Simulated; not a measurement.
# Single-point calculation, with input and output: GdInNi4

- system: GdInNi4 (F-43m, 6 atoms in the cell)
- method: DFT PBE, scalar-relativistic, plane waves, PAW, spin-polarised

The structure derives from a Materials Project entry. Figures and captions count atoms from 1; the log counts them from 0 in places.

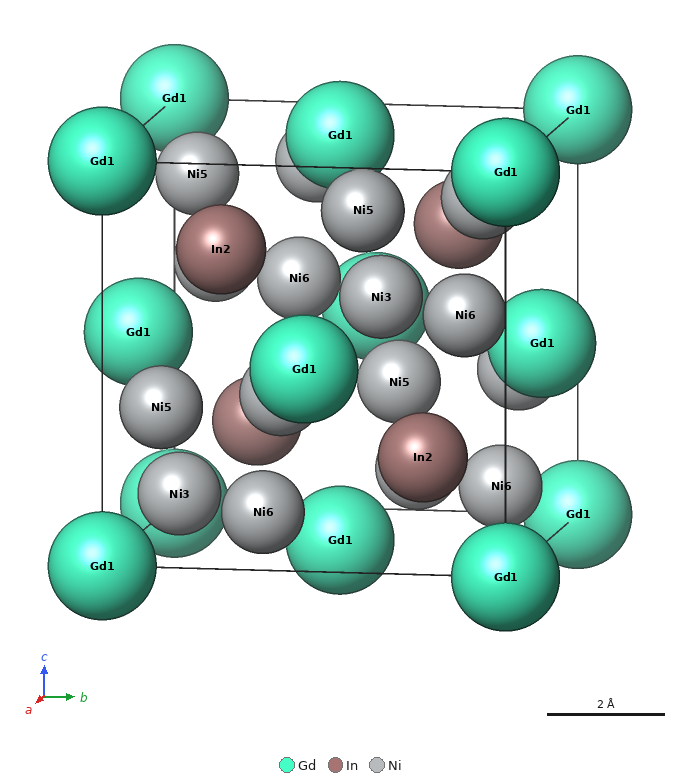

**Figure 1.** The input geometry (spheres-only view of the cell 4 times as large as that of the calculation, set on its symmetry axes, seen slightly off an axis; atoms are numbered from 1 in the order of the input). An atom can appear more than once, as a periodic image.

## Input
```yaml
crystal:
  lattice:
    - [0.0, 3.51666468, 3.51666468]
    - [3.51666468, 0.0, 3.51666468]
    - [3.51666468, 3.51666468, 0.0]
  atoms:
    - { symbol: Gd, position: [0.0, 0.0, 0.0], spin: 7.0 }
    - { symbol: In, position: [0.75, 0.75, 0.75] }
    - { symbol: Ni, position: [0.37611829, 0.37611829, 0.87164513], spin: 0.8 }
    - { symbol: Ni, position: [0.37611829, 0.87164513, 0.37611829], spin: 0.8 }
    - { symbol: Ni, position: [0.37611829, 0.37611829, 0.37611829], spin: 0.8 }
    - { symbol: Ni, position: [0.87164513, 0.37611829, 0.37611829], spin: 0.8 }
basis:
  ecutwfc: 420
kpoints:
  mp_grid: { grid: [4, 4, 4] }
hamiltonian:
  xc: pbe
scf:
  occupations: { method: gaussian, width: 0.1 }
  lower_state_search: "off"
output:
  forces: true
  stress: true
  eigenvalues: true
  populations: true
  hubbard: { sites: [{ species: Gd, l: f }] }
magnetization:
  spin_polarized: true
```

Machine: 8 threads of Arm Neoverse V1, 24 GiB of memory available, shared host.

Command:
```bash
dft run input.yaml --threads 8 --pin off --max-ram 14336MiB --backend cpu --events-out ev --progress --plain --runs-dir out
```

## What the program printed
```
Gd: projections on atomic orbitals take those of the free atom [Kr 4d10] 4f7 5s2 5p6 5d1 6s2, of charge +0.00 (hamiltonian.pseudopotentials.projection_atoms); the dataset's partial waves leave at most 2.5e-4 of an orbital's norm unspanned inside its sphere
Engine: dft, aarch64-unknown-linux-gnu
Pseudopotentials: kind: paw
Pseudopotential: Gd, paw, valence charge 18, recommended cutoff 420 eV (normal), Gd.paw
Pseudopotential: In, paw, valence charge 13, recommended cutoff 420 eV (normal), In.paw
Pseudopotential: Ni, paw, valence charge 18, recommended cutoff 420 eV (normal), Ni.paw
Functional definition: PBE
  parameter kappa = 0.804
  parameter beta = 0.06672455060314922
  exchange = pbe_x(kappa = kappa, mu = beta*pi^2/3)
  correlation = pbe_c(beta = beta)
Crystal: 6 atoms, lattice volume = 86.981 Å³
Basis set: ecut = 420 eV, 1687 PW (Γ), exchange–correlation on 72×72×72 points (8 copies of the dense FFT grid, shifted against one another)
Bands: 68, of which v1, the nominal top of the filled ones, is band 52 counted from 1 (51 counted from 0)
Symmetry: 24 space group operations
Space group: F-43m (ITA 216), of the structure as read, at distance tolerance 4.4e-5 Å
Magnetic group: BNS 216.74 (UNI 1576), of the structure as read, at distance tolerance 4.4e-5 Å
k-points: 8 of 64 (time reversal used)
Non-local potential: Gd, projectors of the file, l = 0: 3, l = 1: 2, l = 2: 2, l = 3: 3
Non-local potential: In, projectors of the file, l = 0: 2, l = 1: 2, l = 2: 2, l = 3: 2
Non-local potential: Ni, projectors of the file, l = 0: 3, l = 1: 2, l = 2: 3, l = 3: 1
PAW form: soft (Blöchl's): semilocal exchange-correlation on the pseudo side does not see the compensation charge
PAW one-centre angular grid: Gd, 590 points (default); XC on 64 Gauss nodes
PAW one-centre angular grid: In, 590 points (default); XC on 64 Gauss nodes
PAW one-centre angular grid: Ni, 590 points (default); XC on 64 Gauss nodes
Initial density: superposition of atomic densities (chi_scale 0.1, normalization cell, long waves kept (reshape's long-wave potential 0.00 eV rms))
Starting moments: Σ|m| = 10.2 μB on 5 of 6 sites
Initial wavefunctions: pseudopotential atomic-orbital guess
Functional: x = pbe(κ = 0.804, μ = 0.2195149727645171), c = pbe(β = 0.06672455060314922)
SCF iter   1: F=—  HF=-38288.930398 eV  |F-HF|=—  |Δ(HF+E_count)|=         —  Δρ=1.59e-1 (↑1.59e-1 ↓1.44e-1)  dr2=3.97e0  dr2_m=1.78e1  M=7.729 μB ∫|m|=7.895 μB  β_m=0.30  ethr=3.10e-3  ⟨swp⟩=5.6  Hψ=3516  notcnv=0  defer=2
preconditioner: auto → Kerker (q_TF=auto, 2.806 Å⁻¹)  [metal: Δε(μ)=0.048 eV  Ē_g=9.391 eV  σ=0.100 eV  W_gap=0.26  n_scr=26 (ndim 8)  ℏωp=33.1 eV  f_vac=0.000  D(μ)=5.07/eV (n_scr^D=58)]
spin=Collinear: Kerker preconditioning applied to the charge; magnetization (m = ρ↑ − ρ↓) channel mixes plain (no charge-response kernel on spin).
SCF iter   2: F=—  HF=-38290.168148 eV  |F-HF|=—  |Δ(HF+E_count)|=    1.24e0  Δρ=1.50e-1 (↑1.07e-1 ↓1.50e-1)  dr2=4.31e0  dr2_m=1.28e1  M=7.691 μB ∫|m|=7.863 μB  β_m=0.30  ethr=3.10e-3  ⟨swp⟩=2.5  Hψ=1482  notcnv=0  defer=93
SCF iter   3: F=—  HF=-38290.700362 eV  |F-HF|=—  |Δ(HF+E_count)|=   5.32e-1  Δρ=8.74e-2 (↑8.74e-2 ↓8.66e-2)  dr2=1.44e0  dr2_m=5.88e0  M=7.496 μB ∫|m|=7.729 μB  β_m=0.30  ethr=3.10e-3  ⟨swp⟩=2.4  Hψ=1416  notcnv=0  defer=92
SCF iter   4: F=—  HF=-38290.773295 eV  |F-HF|=—  |Δ(HF+E_count)|=   7.29e-2  Δρ=6.99e-2 (↑6.99e-2 ↓6.35e-2)  dr2=2.08e-1  dr2_m=3.52e0  M=7.446 μB ∫|m|=7.681 μB  β_m=0.30  ethr=1.40e-3  ⟨swp⟩=2.6  Hψ=1945  notcnv=0  defer=109
SCF iter   5: F=—  HF=-38290.915177 eV  |F-HF|=—  |Δ(HF+E_count)|=   1.42e-1  Δρ=5.34e-2 (↑5.08e-2 ↓5.34e-2)  dr2=6.70e-2  dr2_m=2.15e0  M=7.497 μB ∫|m|=7.696 μB  β_m=0.30  ethr=2.02e-4  ⟨swp⟩=2.5  Hψ=1713  notcnv=0  defer=109
SCF iter   6: F=—  HF=-38291.032822 eV  |F-HF|=—  |Δ(HF+E_count)|=   1.18e-1  Δρ=4.01e-2 (↑3.53e-2 ↓4.01e-2)  dr2=4.93e-2  dr2_m=1.13e0  M=7.492 μB ∫|m|=7.677 μB  β_m=0.30  ethr=6.50e-5  ⟨swp⟩=2.5  Hψ=2040  notcnv=0  defer=109
SCF iter   7: F=—  HF=-38291.098870 eV  |F-HF|=—  |Δ(HF+E_count)|=   6.60e-2  Δρ=2.71e-2 (↑2.71e-2 ↓2.70e-2)  dr2=1.48e-2  dr2_m=5.79e-1  M=7.434 μB ∫|m|=7.632 μB  β_m=0.30  ethr=4.79e-5  ⟨swp⟩=1.8  Hψ=1292  notcnv=0  defer=106
SCF iter   8: F=—  HF=-38291.135798 eV  |F-HF|=—  |Δ(HF+E_count)|=   3.69e-2  Δρ=2.01e-2 (↑2.01e-2 ↓1.85e-2)  dr2=2.36e-3  dr2_m=2.97e-1  M=7.387 μB ∫|m|=7.592 μB  β_m=0.30  ethr=1.43e-5  ⟨swp⟩=2.0  Hψ=1654  notcnv=0  defer=106
Mixer restart at iter 8: flushing history
spin-set hold released at iteration 8 (site moments contracting): the magnetisation degrees of freedom join the quasi-Newton model from the next iteration; the mixer history was flushed
SCF iter   9: F=—  HF=-38291.154347 eV  |F-HF|=—  |Δ(HF+E_count)|=   1.85e-2  Δρ=1.47e-2 (↑1.40e-2 ↓1.47e-2)  dr2=1.43e-3  dr2_m=1.63e-1  M=7.381 μB ∫|m|=7.579 μB  β_m=0.65  ethr=2.29e-6  ⟨swp⟩=2.1  Hψ=1678  notcnv=0  defer=101
SCF iter  10: F=—  HF=-38291.201354 eV  |F-HF|=—  |Δ(HF+E_count)|=   4.70e-2  Δρ=1.05e-2 (↑1.05e-2 ↓7.84e-3)  dr2=2.13e-1  dr2_m=5.26e-3  M=7.228 μB ∫|m|=7.454 μB  β_m=0.45  ethr=1.39e-6  ⟨swp⟩=3.0  Hψ=2290  notcnv=0  defer=101
SCF iter  11: F=—  HF=-38291.177458 eV  |F-HF|=—  |Δ(HF+E_count)|=   2.39e-2  Δρ=2.72e-3 (↑5.00e-4 ↓2.72e-3)  dr2=4.97e-3  dr2_m=1.77e-3  M=7.301 μB ∫|m|=7.492 μB  β_m=0.54  ethr=1.39e-6  ⟨swp⟩=2.9  Hψ=2359  notcnv=0  defer=101
SCF iter  12: F=—  HF=-38291.177304 eV  |F-HF|=—  |Δ(HF+E_count)|=   1.54e-4  Δρ=1.22e-3 (↑1.22e-3 ↓1.03e-3)  dr2=6.04e-4  dr2_m=9.23e-4  M=7.288 μB ∫|m|=7.478 μB  β_m=0.75  ethr=1.39e-6  ⟨swp⟩=2.1  Hψ=1532  notcnv=0  defer=101
SCF iter  13: F=—  HF=-38291.177480 eV  |F-HF|=—  |Δ(HF+E_count)|=   1.75e-4  Δρ=5.45e-4 (↑4.93e-4 ↓5.45e-4)  dr2=2.73e-4  dr2_m=1.46e-4  M=7.261 μB ∫|m|=7.446 μB  β_m=0.77  ethr=5.86e-7  ⟨swp⟩=2.0  Hψ=1632  notcnv=0  defer=101
SCF iter  14: F=—  HF=-38291.177467 eV  |F-HF|=—  |Δ(HF+E_count)|=   1.25e-5  Δρ=5.50e-4 (↑5.50e-4 ↓2.81e-4)  dr2=4.71e-4  dr2_m=2.94e-5  M=7.250 μB ∫|m|=7.432 μB  β_m=0.81  ethr=2.65e-7  ⟨swp⟩=2.1  Hψ=1443  notcnv=0  defer=101
SCF iter  15: F=—  HF=-38291.177450 eV  |F-HF|=—  |Δ(HF+E_count)|=   1.72e-5  Δρ=1.58e-4 (↑6.05e-5 ↓1.58e-4)  dr2=2.44e-5  dr2_m=2.58e-6  M=7.244 μB ∫|m|=7.422 μB  β_m=0.90  ethr=2.65e-7  ⟨swp⟩=1.6  Hψ=1145  notcnv=0  defer=101
SCF iter  16: F=—  HF=-38291.177454 eV  |F-HF|=—  |Δ(HF+E_count)|=   4.50e-6  Δρ=6.09e-5 (↑6.09e-5 ↓1.46e-5)  dr2=2.30e-6  dr2_m=1.05e-6  M=7.242 μB ∫|m|=7.420 μB  β_m=0.95  ethr=2.37e-8  ⟨swp⟩=2.1  Hψ=1479  notcnv=0  defer=101
SCF iter  17: F=—  HF=-38291.177455 eV  |F-HF|=—  |Δ(HF+E_count)|=   9.22e-7  Δρ=3.83e-5 (↑3.83e-5 ↓1.67e-5)  dr2=1.95e-6  dr2_m=1.10e-7  M=7.240 μB ∫|m|=7.417 μB  β_m=0.94  ethr=2.23e-9  ⟨swp⟩=2.1  Hψ=1551  notcnv=0  defer=101
SCF iter  18: F=-38291.177455 eV  HF=-38291.177455 eV  |F-HF|=1.26e-8  |Δ(HF+E_count)|=   1.18e-7  Δρ=7.28e-6 (↑1.39e-6 ↓7.28e-6)  dr2=2.94e-8  dr2_m=1.01e-8  M=7.239 μB ∫|m|=7.417 μB  ethr=9.71e-11  ⟨swp⟩=10.7  Hψ=5512  notcnv=0
SCF 1 converged in 18 iterations: F = -38291.177455 eV  dr2 = 2.94e-8
  greatest PAW one-centre occupation: 1.001 electrons in one spin orbital (limit 2), on the Ni atom at site 4 (counted from 0), in its partial waves of l = 1
```

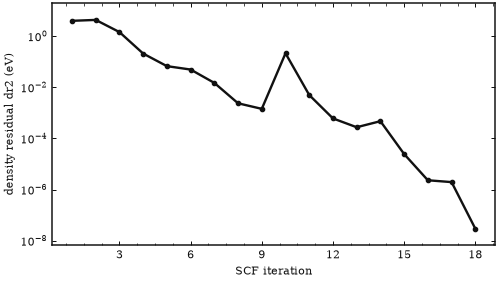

**Figure 2.** Convergence of the self-consistent field: density residual dr2 against the SCF iteration. The residual comes down, with one marked jump up, by a factor of about 150, at step 10.

```
SCF converged after 18 iterations
Magnetization: 7.2394 μB (55.1197 up, 47.8803 down)
Absolute magnetization: 7.4197 μB (∫|ρ↑−ρ↓|, with the PAW one-centre terms)
Spin contamination: 0.1305 ħ² per cell (⟨S²⟩ above its minimum at these occupations)
Per-site moments (μB) at R_I (Å): [(6.911252504046939, 1.2037849833925176), (-0.006748964850405665, 1.2018285349558162), (0.06958986072534429, 1.0165695412856126), (0.06958986072534404, 1.0165695412856126), (0.06958986072534448, 1.0165695412856126), (0.06958986072534465, 1.0165695412856126)]
Free energy (F): -38291.177455 eV
Harris-Foulkes:  -38291.177455 eV  (|F-HF|=1.26e-8)
Internal energy: -38291.151891 eV  (E = F + TS)
E sigma→0 (E₀):  -38291.164673 eV
Entropy (-TS):   -0.025564 eV (-4.261 meV/atom)
Fermi energy:    17.149374 eV
--- Per-component energies (eV) ---
  E_band       = -1069.134389
  E_kinetic    = 1788.473594
  E_local      = -18159.601878  (includes V_loc(G=0)·N_el)
  E_nonlocal   = 3204.251163
  E_hartree    = 7708.301686
  E_xc         = -791.528100
  E_vxc        = -794.707841  (∫ρ·V_xc dr)
  E_paw        = -17131.290348  (= ΣΔE_a)
  E_vpaw       = -2524.128289  (= ΣTr[D̂ρ^β])
  E_aug_tail   = 0.002260  (compensation charges beyond the density's cutoff)
  E_ewald      = -14909.760268
  E_smearing   = -0.025564  (= −TS)
  E_closure    = 0.000000  (closes the sum)
  Σ components = -38291.177455   (vs F -38291.177455, Δ=0.00e0)
--- Forces (eV/Å), atoms counted from 1 ---
  atom   1  Gd    -0.00000000     0.00000000     0.00000000
  atom   2  In    -0.00000000     0.00000000     0.00000000
  atom   3  Ni     0.01074474     0.01074474    -0.01074474
  atom   4  Ni     0.01074474    -0.01074474     0.01074474
  atom   5  Ni    -0.01074474    -0.01074474    -0.01074474
  atom   6  Ni    -0.01074474     0.01074474     0.01074474
  max |Σ_I F_I| component: 1.77e-16 eV/Å
--- Stress (GPa, compression-positive) ---
        2.915105      -0.000000       0.000000
        0.000000       2.915105      -0.000000
        0.000000      -0.000000       2.915105
  P = ⅓ Tr σ = 2.9151 GPa (29.151 kbar)
--- Band table (eV; the first three rows and the last of 16) ---
  k-point 0 ↑: bands = ["-85.9120", "-85.8890", "-85.8890", "-85.8890", "-46.4799", "-46.3536", "-46.3536", "-46.3536", "-46.2929", "-46.2929", "-46.2489", "-46.2489", "-46.2489", "-46.2285", "-46.2285", "-46.2285", "-27.2082", "-4.7910", "-4.7910", "-4.7910", "2.5478", "2.5478", "2.5538", "2.5538", "2.5538", "8.1277", "12.7126", "13.1576", "13.1576", "13.1576", "13.2980", "13.2980", "13.2980", "13.3489", "13.6133", "13.6133", "13.6133", "14.0372", "14.0372", "14.0372", "14.5225", "14.5225", "16.0488", "16.0488", "16.0488", "16.1066", "16.1066", "16.1526", "16.1526", "16.1526", "16.6057", "16.6057", "16.6057", "17.0768", "17.0768", "17.0768", "17.3591", "17.7480", "17.7480", "19.5122", "21.3373", "21.3373", "21.3373", "24.2938", "24.2938", "24.2938", "26.0122", "26.0122"]
  k-point 1 ↑: bands = ["-85.9097", "-85.8914", "-85.8890", "-85.8890", "-46.4636", "-46.3549", "-46.3477", "-46.3477", "-46.2884", "-46.2884", "-46.2643", "-46.2526", "-46.2526", "-46.2352", "-46.2352", "-46.2285", "-27.2076", "-4.8102", "-4.7914", "-4.7914", "2.5348", "2.5395", "2.5395", "2.5583", "2.5583", "8.7945", "12.2483", "13.1690", "13.1942", "13.1942", "13.2468", "13.2468", "13.2936", "13.2938", "13.5202", "13.6862", "13.6862", "14.1118", "14.3020", "14.3020", "14.6776", "14.6776", "15.4756", "15.4893", "15.4893", "15.7791", "15.7812", "15.7812", "16.1401", "16.1977", "16.1977", "16.3728", "16.3728", "17.0768", "17.0958", "17.0958", "17.4706", "18.6491", "18.6491", "20.2312", "20.9599", "21.1367", "21.1367", "23.8352", "23.8352", "24.9877", "26.2615", "26.2615"]
  k-point 2 ↑: bands = ["-85.9064", "-85.8946", "-85.8890", "-85.8890", "-46.4436", "-46.3574", "-46.3417", "-46.3417", "-46.2820", "-46.2769", "-46.2769", "-46.2656", "-46.2656", "-46.2398", "-46.2398", "-46.2285", "-27.2070", "-4.8285", "-4.7918", "-4.7918", "2.5127", "2.5440", "2.5440", "2.5503", "2.5503", "10.0216", "11.1171", "13.2003", "13.2132", "13.2132", "13.2722", "13.2816", "13.2816", "13.2896", "13.6631", "13.6631", "13.6915", "14.2714", "14.4938", "14.4938", "14.9055", "15.0009", "15.0202", "15.0202", "15.2039", "15.2039", "15.2916", "15.2916", "16.1278", "16.1434", "16.1434", "16.2923", "16.2923", "17.0767", "17.3618", "17.4818", "17.4818", "19.1799", "19.3319", "19.3319", "19.8900", "19.8900", "23.8510", "24.8078", "24.8078", "25.0403", "26.3870", "26.3870"]
  k-point 7 ↓: bands = ["-85.8054", "-85.8025", "-85.7924", "-85.7924", "-46.3053", "-46.2915", "-46.2275", "-46.2254", "-46.1987", "-46.1923", "-46.1850", "-46.1812", "-46.1616", "-46.1594", "-46.1545", "-46.1543", "-24.1675", "-2.6631", "-2.6584", "-2.6399", "2.5213", "2.5242", "2.5264", "2.5491", "2.5631", "10.7474", "11.9891", "12.7359", "13.2145", "14.2932", "14.5280", "14.5458", "14.6230", "14.6746", "14.8353", "14.9510", "15.0285", "15.3044", "15.3176", "15.3730", "15.6347", "15.8453", "15.8818", "15.9172", "16.0207", "16.4804", "16.5462", "16.5883", "16.9148", "18.0831", "18.4399", "18.4412", "18.4583", "18.4732", "18.4821", "18.5524", "18.7021", "19.8870", "20.0130", "20.2510", "20.8817", "22.5678", "23.9107", "23.9953", "25.3462", "25.8650", "26.4622", "26.5709"]
--- Löwdin populations: 6 sites ---
  site symbol       q [e]    m [muB]
     0     Gd     18.2633     7.0439
     1     In     13.4880    -0.0157
     2     Ni     17.6385     0.0629
     3     Ni     17.6385     0.0629
     4     Ni     17.6385     0.0629
     5     Ni     17.6385     0.0629
  spilling = 0.006745 (of n_electrons = 103.000000)
--- Occupation matrices: 1 shell (Löwdin-built; ε = 2.00e-2, provisional) ---
  Gd0 f_4F: site group Td (-43m)
  Gd0 f_4F up     Tr n = 6.9894  λ = 0.998 0.998 0.998 0.998 0.999 0.999 0.999  [7× z3 0.14 (T1 0.43) T1(0.43)]
  Gd0 f_4F dn     Tr n = 0.1625  λ = 0.020 0.020 0.020 0.021 0.027 0.027 0.027  [7× z3 0.14 (T1 0.43) T1(0.43)]
  Tr n, λ and their labels are of the run-group-symmetrised matrices; stabiliser: 24 of 48 elements of G0×{1,Θ} (closed), max defect 3.8e-15 at τ = 4.2e-3
```

## File populations.tsv
```
# site	symbol	l	j	q_up	q_dn
# orbitals = lowdin
# n_electrons = 103.000000
# spilling = 0.006745
# projection_atom_Gd: [Kr 4d10] 4f7 5s2 5p6 5d1 6s2
0	Gd	0_5S	-	0.972751	0.975817
0	Gd	0_6S	-	0.294442	0.278616
0	Gd	1_5P	-	2.984577	2.974995
0	Gd	2_5D	-	1.412379	1.217814
0	Gd	3_4F	-	6.989447	0.162461
1	In	0_5S	-	0.588041	0.616428
1	In	1_5P	-	1.161534	1.149490
1	In	2_4D	-	4.986560	4.985934
2	Ni	0_3S	-	0.995288	0.995227
2	Ni	0_4S	-	0.369229	0.383742
2	Ni	1_3P	-	2.997576	2.997397
2	Ni	2_3D	-	4.488610	4.411430
3	Ni	0_3S	-	0.995288	0.995227
3	Ni	0_4S	-	0.369229	0.383742
3	Ni	1_3P	-	2.997576	2.997397
3	Ni	2_3D	-	4.488610	4.411430
4	Ni	0_3S	-	0.995288	0.995227
4	Ni	0_4S	-	0.369229	0.383742
4	Ni	1_3P	-	2.997576	2.997397
4	Ni	2_3D	-	4.488610	4.411430
5	Ni	0_3S	-	0.995288	0.995227
5	Ni	0_4S	-	0.369229	0.383742
5	Ni	1_3P	-	2.997576	2.997397
5	Ni	2_3D	-	4.488610	4.411430
```

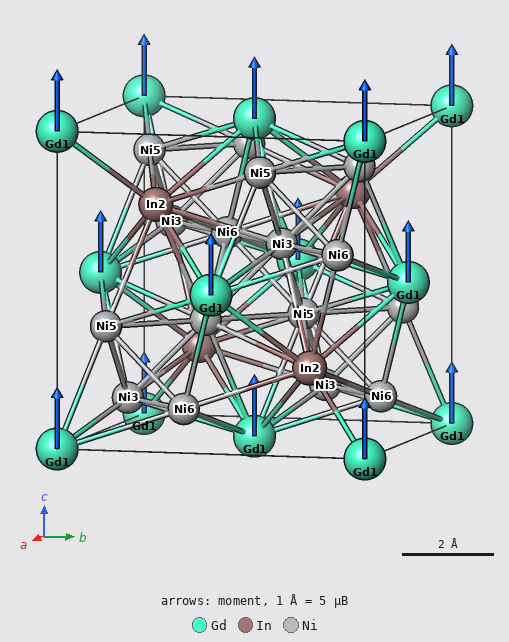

**Figure 3.** Magnetic moments of the sites as blue arrows (ball-and-stick view of the cell 4 times as large as that of the calculation, set on its symmetry axes, seen slightly off an axis; atoms are numbered from 1 in the order of the input); small moments hardly show. The run is collinear, so the axis drawn is arbitrary. Site moments: Gd1 (6.91 μB); all 4 Ni atoms (0.07 μB). They are counted near the atoms and needn't add up to the moment of the cell.

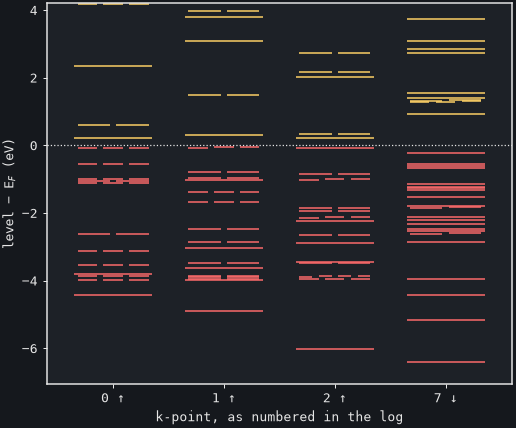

**Figure 4.** Kohn–Sham levels near the Fermi level (dotted) at the few k-points that the log prints; levels within 0.02 eV of each other stand side by side. The system is metallic on the full mesh.

## Results in brief

| quantity | value |
| --- | --- |
| outcome | converged |
| space group (tolerance 0.01 Å) | F-43m (216) |
| electrons treated | 103 |
| free energy | −38291.1775 eV |
| Fermi energy | 17.149 eV |
| gap on the k-point mesh | none (metallic) |
| net moment of the cell | 7.24 μB |
| integrated absolute moment | 7.42 μB |
| pressure | 2.92 GPa |
| largest force (length of the vector) | 0.019 eV/Å |
| wall time | 3.3 s (CPU time 21 s) |
| peak memory | 0.59 GiB |

## Notes

The electronic state found may not be the lowest one.
